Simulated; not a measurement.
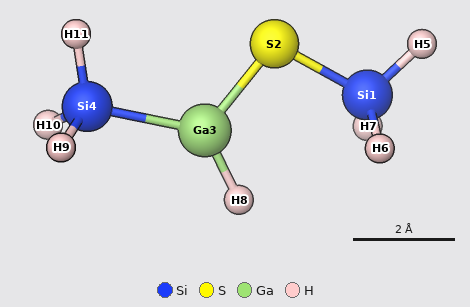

Fig. 1: The structure (ball-and-stick view, seen at a tilt; atoms are numbered from 1 in the order of the input). Sticks mark near contacts. Bond lengths as drawn: Ga–H 1.57 Å, Ga–S 2.21 Å, Ga–Si 2.40 Å, H–Si 1.48 to 1.49 Å and S–Si 2.14 Å.

**Single-point calculation of GaSi₂H₇S**

GaSi₂H₇S, SMILES [SiH3][S][GaH][SiH3], computed with RKS HSE06 (plane-wave form)-D4/def2-TZVPP.

The geometry comes from this level: PBE0-D4/def2-TZVP.

Input file
```yaml
crystal:
  periodic: [false, false, false]
  atoms:
    - {symbol: Si, position_ang: [0.274349, 2.442385, -1.242150]}
    - {symbol: S, position_ang: [-1.095362, 1.088969, -0.313400]}
    - {symbol: Ga, position_ang: [0.315442, -0.537142, 0.189913]}
    - {symbol: Si, position_ang: [-0.620176, -2.443081, 1.315701]}
    - {symbol: H, position_ang: [-0.504513, 3.635481, -1.658954]}
    - {symbol: H, position_ang: [1.340733, 2.859430, -0.296394]}
    - {symbol: H, position_ang: [0.908216, 1.828963, -2.436834]}
    - {symbol: H, position_ang: [1.806509, -0.292819, -0.236208]}
    - {symbol: H, position_ang: [0.048724, -2.631585, 2.632770]}
    - {symbol: H, position_ang: [-0.393746, -3.672603, 0.506758]}
    - {symbol: H, position_ang: [-2.080176, -2.278007, 1.538797]}
basis:
  gaussian: {orbitals: def2-TZVPP}
hamiltonian: {xc: hse06, dispersion: d4}
output: {orbitals: {seedname: orbitals}}
```

Run on 4 threads of Arm Neoverse V2, 23 GiB of memory available, shared host.

Command:
```bash
dft run in.yaml --threads 4 --pin off --events-out ev --progress --plain --max-ram 10444MiB
```

Log
```
Functional definition: HSE06
  name "HSE06"
  cite "Heyd, Scuseria & Ernzerhof, J. Chem. Phys. 118, 8207 (2003) doi:10.1063/1.1564060"
  cite "Krukau, Vydrov, Izmaylov & Scuseria, J. Chem. Phys. 125, 224106 (2006) doi:10.1063/1.2404663"
  cite "Heyd & Scuseria, J. Chem. Phys. 120, 7274 (2004) doi:10.1063/1.1668634"
  cite "Ernzerhof & Perdew, J. Chem. Phys. 109, 3313 (1998) doi:10.1063/1.476928"
  cite "Perdew, Burke & Ernzerhof, Phys. Rev. Lett. 77, 3865 (1996) doi:10.1103/PhysRevLett.77.3865"
  parent pbe
  parameter a = 0.25
  parameter omega = 0.11/bohr
  # The whole range is PBE's own exchange, as in plane waves. The composition of these papers is wPBEh.
  exchange = pbe_x - a*pbe_x_sr(omega) + a*exact_x_sr(omega)
  correlation = pbe_c
1723 factors; their error is unknown
137 factors; integrals over basis functions are off by at most 1.0e-6 eV
mean field evaluation 1: about -79064.9067 eV, gradient 3.0e1 eV
mean field evaluation 2: about -79064.1990 eV, gradient 4.1e1 eV
mean field evaluation 4: about -79066.6740 eV, gradient 1.9e0 eV
mean field evaluation 8: about -79066.6841 eV, gradient 3.3e-2 eV
mean field evaluation 16: about -79066.9098 eV, gradient 3.2e-5 eV
mean field -79066.90982671 eV, -2905.6553426553 hartree, gradient 3.2e-5 eV, S^2 0.000000; 0 other end points of the search recorded, 0 dependent functions left out
reference -79066.90987962 eV, -2905.6553445998 hartree; 41, 41 occupied and 231, 231 virtual orbitals, 1723 factors
Total energy: -79067.15749011 eV, -2905.6644441173 hartree
```

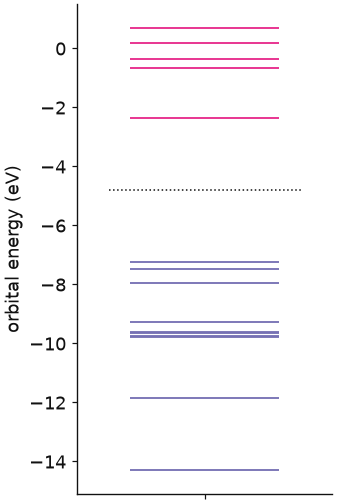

Fig. 2: Orbital energies near the frontier; the dotted line parts filled from empty levels, and levels within 0.02 eV of each other stand side by side. Highest filled −7.24 eV, lowest empty −2.36 eV, 4.88 eV apart.

Results in brief

```tsv
quantity	value
outcome	converged
total energy	−79067.1575 eV
mean-field energy	−79066.9099 eV
dispersion energy	−0.2476 eV
SCF solution under orbital rotations	stable
HOMO	−7.24 eV
LUMO	−2.36 eV
wall time	4.1 s (CPU time 15 s)
peak memory	0.99 GiB
```
